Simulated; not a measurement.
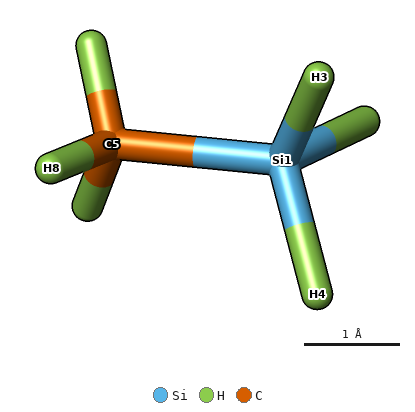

**Figure 1.** The starting structure (stick view, seen at a tilt; atoms are numbered from 1 in the order of the input).

## Run report: CH6Si, geometry relaxation

System: CH6Si.
Method: RKS PBE0-D4/def2-TZVP.

Figures and captions count atoms from 1; the log counts them from 0 in places.

**The program's output**
```
Functional definition: PBE0
  name "PBE0"
  cite "Adamo & Barone, J. Chem. Phys. 110, 6158 (1999) doi:10.1063/1.478522"
  cite "Perdew, Burke & Ernzerhof, Phys. Rev. Lett. 77, 3865 (1996) doi:10.1103/PhysRevLett.77.3865"
  parent pbe
  parameter a = 0.25
  parameter kappa = 0.804
  parameter beta = 0.06672455060314922
  exchange = (1 - a)*pbe_x(kappa = kappa, mu = beta*pi^2/3) + a*exact_x
  correlation = pbe_c(beta = beta)
712 factors; their error is unknown
mean field evaluation 1: about -9003.5078 eV, gradient 4.6e1 eV
mean field evaluation 2: about -9001.7661 eV, gradient 4.9e1 eV
mean field evaluation 4: about -9008.2880 eV, gradient 5.4e-1 eV
mean field evaluation 8: about -9008.3167 eV, gradient 1.2e-2 eV
mean field -9008.31670166 eV, -331.0495327297 hartree, gradient 4.5e-5 eV, S^2 0.000000; 0 other end points of the search recorded, 0 dependent functions left out
the calculation of the forces begins
reference -9008.31673033 eV, -331.0495337831 hartree; 13, 13 occupied and 91, 91 virtual orbitals, 712 factors
relax step   1: F+E_penalty+E_count = -9008.40102331 eV  Δ(F+E_penalty+E_count) = +0.000e0 eV  max|allowed force component| = 6.401e-1 eV/Å  Δτ_max = 0.0000 Å  (21 SCF iters, accepted)
these checks for a lower state are left out or cut short: starts, cluster_reference, orbital_swaps, neighbouring_geometries, increment
712 factors; their error is unknown
mean field evaluation 16: about -9008.3296 eV, gradient 2.1e-1 eV
mean field -9008.32964211 eV, -331.0500082825 hartree, gradient 2.3e-5 eV, S^2 0.000000; 0 other end points of the search recorded, 0 dependent functions left out
the calculation of the forces begins
reference -9008.32967079 eV, -331.0500093363 hartree; 13, 13 occupied and 91, 91 virtual orbitals, 712 factors
relax step   2: F+E_penalty+E_count = -9008.41398774 eV  Δ(F+E_penalty+E_count) = -1.296e-2 eV  max|allowed force component| = 1.036e-1 eV/Å  Δτ_max = 0.0366 Å  (25 SCF iters, accepted)
these checks for a lower state are left out or cut short: starts, cluster_reference, orbital_swaps, neighbouring_geometries, increment
712 factors; their error is unknown
mean field -9008.33106566 eV, -331.0500605969 hartree, gradient 2.3e-5 eV, S^2 0.000000; 0 other end points of the search recorded, 0 dependent functions left out
the calculation of the forces begins
reference -9008.33109434 eV, -331.0500616509 hartree; 13, 13 occupied and 91, 91 virtual orbitals, 712 factors
relax step   3: F+E_penalty+E_count = -9008.41535147 eV  Δ(F+E_penalty+E_count) = -1.364e-3 eV  max|allowed force component| = 5.546e-2 eV/Å  Δτ_max = 0.0169 Å  (26 SCF iters, accepted)
these checks for a lower state are left out or cut short: starts, cluster_reference, orbital_swaps, neighbouring_geometries, increment
712 factors; their error is unknown
mean field evaluation 32: about -9008.3311 eV, gradient 8.7e-6 eV
mean field -9008.33112875 eV, -331.0500629155 hartree, gradient 8.7e-6 eV, S^2 0.000000; 0 other end points of the search recorded, 0 dependent functions left out
the calculation of the forces begins
reference -9008.33115743 eV, -331.0500639695 hartree; 13, 13 occupied and 91, 91 virtual orbitals, 712 factors
relax step   4: F+E_penalty+E_count = -9008.41543083 eV  Δ(F+E_penalty+E_count) = -7.936e-5 eV  max|allowed force component| = 2.107e-3 eV/Å  Δτ_max = 0.0040 Å  (20 SCF iters, accepted)
```

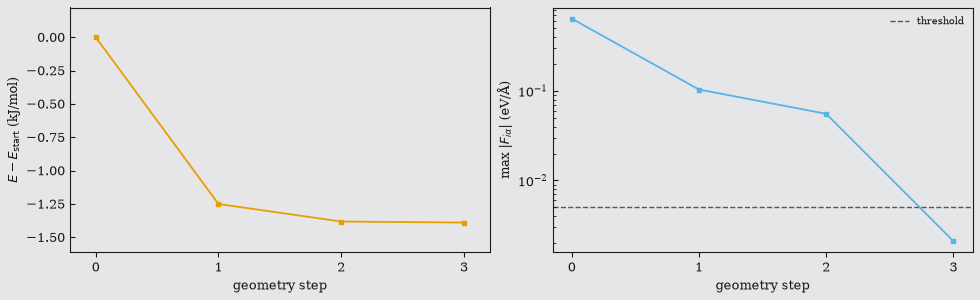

**Figure 2.** Progress of the relaxation, step by step (the first geometry is step 0 here and step 1 in the log).

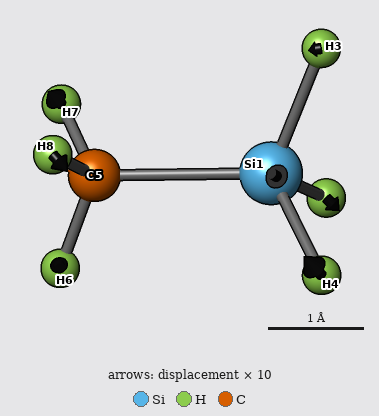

**Figure 3.** The starting structure with the displacements as black arrows, magnified 10 times (ball-and-stick view, seen at a tilt). The two geometries are laid on each other by the best rigid fit. The largest move after the best rigid fit is that of H4, 0.037 Å. Largest moves by element: H 0.037 Å, Si 0.035 Å, C 0.005 Å. Among the contacts that change: Si1–H2 1.512 → 1.488 Å, Si1–C5 1.862 → 1.871 Å, Si1–H3 1.484 → 1.488 Å. Among the angles that change: H2–Si1–H4 106.0° → 108.2°. After 3 geometry steps the energy has fallen by 1.39 kJ/mol. The largest force component goes from 0.64 to 0.0021 eV/Å. (Atoms are counted from 1 in the order of the input.)

```
712 factors; their error is unknown
mean field -9008.33112875 eV, -331.0500629155 hartree, gradient 2.1e-5 eV, S^2 0.000000; 1 other end points of the search recorded, 0 dependent functions left out
the calculation of the forces begins
reference -9008.33115743 eV, -331.0500639695 hartree; 13, 13 occupied and 91, 91 virtual orbitals, 712 factors
Total energy: -9008.41545951 eV, -331.0531620138 hartree
Atom 0 at    -0.577318    -0.855664    -0.279322 Å, force     0.000106    -0.000026    -0.000203 eV/Å
Atom 1 at    -0.404625     0.203237    -1.310550 Å, force    -0.000324    -0.000071     0.000170 eV/Å
Atom 2 at     0.578134    -1.788779    -0.373072 Å, force    -0.000147     0.000510     0.000081 eV/Å
Atom 3 at    -1.816236    -1.616383    -0.597031 Å, force     0.000389    -0.000046     0.000383 eV/Å
Atom 4 at    -0.683022    -0.103283     1.430139 Å, force    -0.000020     0.000735     0.002107 eV/Å
Atom 5 at    -1.533242     0.578630     1.501999 Å, force     0.001539    -0.000888    -0.000526 eV/Å
Atom 6 at     0.223841     0.459133     1.663243 Å, force    -0.001269    -0.001385    -0.000580 eV/Å
Atom 7 at    -0.805415    -0.879557     2.188734 Å, force    -0.000274     0.001171    -0.001431 eV/Å
Dipole moment:    -0.009796     0.069687     0.158363 e Å
```

**Trajectory as extended XYZ (Å, eV, eV/Å), 4 frames, from step=1 to step=4**
```
8
Properties=species:S:1:pos:R:3:forces:R:3 step=1 energy=-9008.40102
Si   -0.5790   -0.8798   -0.2538    0.0181   0.5024  -0.6401
H    -0.3934    0.2014   -1.2937   -0.0286  -0.2455   0.2519
H     0.5807   -1.7962   -0.3853    0.0094  -0.0999   0.0921
H    -1.8273   -1.5960   -0.6262   -0.0011  -0.0971   0.1020
C    -0.6844   -0.1026    1.4350   -0.0222  -0.1078   0.1222
H    -1.5457    0.5652    1.5033    0.0088   0.0002  -0.0126
H     0.2177    0.4767    1.6405    0.0045   0.0019   0.0347
H    -0.7864   -0.8713    2.2044    0.0112   0.0458   0.0497
8
Properties=species:S:1:pos:R:3:forces:R:3 step=2 energy=-9008.41399
Si   -0.5784   -0.8527   -0.2783    0.0025  -0.0191  -0.1036
H    -0.3903    0.2147   -1.3085   -0.0245  -0.0963   0.0843
H     0.5658   -1.7993   -0.3656    0.0256   0.0117  -0.0186
H    -1.8182   -1.6120   -0.6000    0.0009   0.0317  -0.0143
C    -0.6835   -0.1076    1.4300   -0.0066   0.0443   0.0337
H    -1.5420    0.5632    1.5015   -0.0032   0.0206   0.0207
H     0.2179    0.4690    1.6478    0.0029   0.0132   0.0280
H    -0.7892   -0.8780    2.1972    0.0025  -0.0061  -0.0302
8
Properties=species:S:1:pos:R:3:forces:R:3 step=3 energy=-9008.41535
Si   -0.5774   -0.8562   -0.2795   -0.0032   0.0178   0.0350
H    -0.4020    0.2025   -1.3095    0.0004   0.0093  -0.0077
H     0.5758   -1.7909   -0.3735    0.0108  -0.0062   0.0028
H    -1.8163   -1.6147   -0.5996   -0.0105  -0.0048   0.0013
C    -0.6833   -0.1028    1.4317    0.0048  -0.0177  -0.0555
H    -1.5353    0.5764    1.5034   -0.0063   0.0053   0.0035
H     0.2224    0.4622    1.6613    0.0074   0.0044   0.0067
H    -0.8017   -0.8792    2.1899   -0.0033  -0.0081   0.0138
8
Properties=species:S:1:pos:R:3:forces:R:3 step=4 energy=-9008.41543
Si   -0.5773   -0.8557   -0.2793    0.0001   0.0000  -0.0002
H    -0.4046    0.2032   -1.3106   -0.0003  -0.0001   0.0002
H     0.5781   -1.7888   -0.3731   -0.0001   0.0005   0.0001
H    -1.8162   -1.6164   -0.5970    0.0004   0.0000   0.0004
C    -0.6830   -0.1033    1.4301    0.0000   0.0007   0.0021
H    -1.5332    0.5786    1.5020    0.0015  -0.0009  -0.0005
H     0.2238    0.4591    1.6632   -0.0013  -0.0014  -0.0006
H    -0.8054   -0.8796    2.1887   -0.0003   0.0012  -0.0014
```

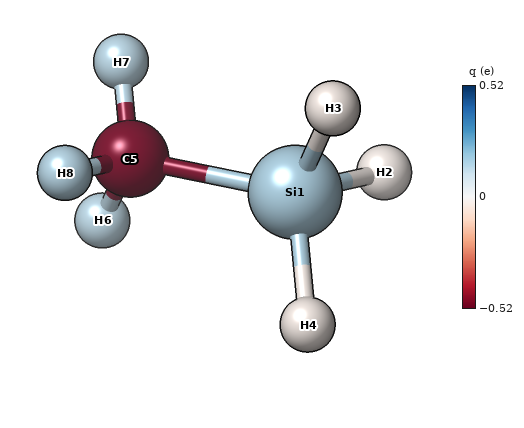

**Figure 4.** Mulliken charges, as the colour of each atom (ball-and-stick view, seen at a tilt; atoms are numbered from 1 in the order of the input; Mulliken charges depend strongly on the basis). By element: Si +0.16, H −0.03 to +0.14 and C −0.50 e.

This output came from the following input.

**The input**
```yaml
crystal:
  periodic: [false, false, false]
  atoms:
    - {symbol: Si, position_ang: [-0.579046, -0.879829, -0.253800]}
    - {symbol: H, position_ang: [-0.393358, 0.201403, -1.293725]}
    - {symbol: H, position_ang: [0.580699, -1.796240, -0.385340]}
    - {symbol: H, position_ang: [-1.827325, -1.595963, -0.626151]}
    - {symbol: C, position_ang: [-0.684407, -0.102564, 1.435003]}
    - {symbol: H, position_ang: [-1.545749, 0.565170, 1.503268]}
    - {symbol: H, position_ang: [0.217707, 0.476688, 1.640492]}
    - {symbol: H, position_ang: [-0.786404, -0.871332, 2.204395]}
basis:
  gaussian: {orbitals: def2-TZVP}
hamiltonian: {xc: pbe0, dispersion: d4}
relax: {f_tol: 0.005, max_steps: 200}
```

Launch command:
```bash
dft run in.yaml --threads 8 --pin off --events-out ev --progress --plain --max-ram 19148MiB
```

**Key numbers**

- outcome: converged
- total energy: −9008.4155 eV
- mean-field energy: −9008.3312 eV
- dispersion energy: −0.0843 eV
- SCF solution under orbital rotations: stable
- largest force (length of the vector) at the end: 0.002 eV/Å
- dipole moment: 0.83 D
- hardware: 8 threads of Intel Xeon, 31 GiB of memory available, shared host
- wall time: 2.5 s (CPU time 14 s)
- peak memory: 0.6 GiB
